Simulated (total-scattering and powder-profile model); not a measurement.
# Distances between atoms in EuFe₂P₂: the function G(r)

EuFe₂P₂ (space group I4/mmm, No. 139), with a = 3.776 Å and c = 10.802 Å (computed by DFT). Total scattering of neutrons by this structure would give the G(r) below, computed and cut at Q = 40 Å⁻¹.

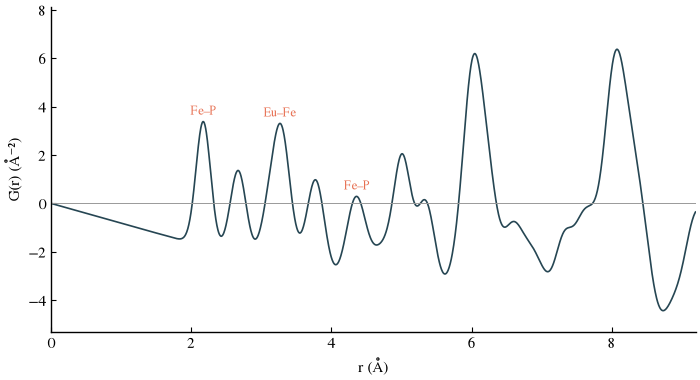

Fe–P pairs make the first peak, at 2.17 Å. In the structure Fe has four P neighbours at 2.17 Å. Next come Fe–Fe pairs at 2.67 Å. Below the first distance there are no pairs, so G(r) falls along −4πρ₀r, here with ρ₀ = 0.065 atoms/Å³.

```
 pair  distance (Å)  neighbours per first atom
 Fe–P          2.17                          4
Fe–Fe          2.67                          4
 Eu–P          3.13                          8
  P–P          3.26                          1
Eu–Fe          3.30                          8
  P–P          3.43                          4
 Eu–P          3.77                          2
```
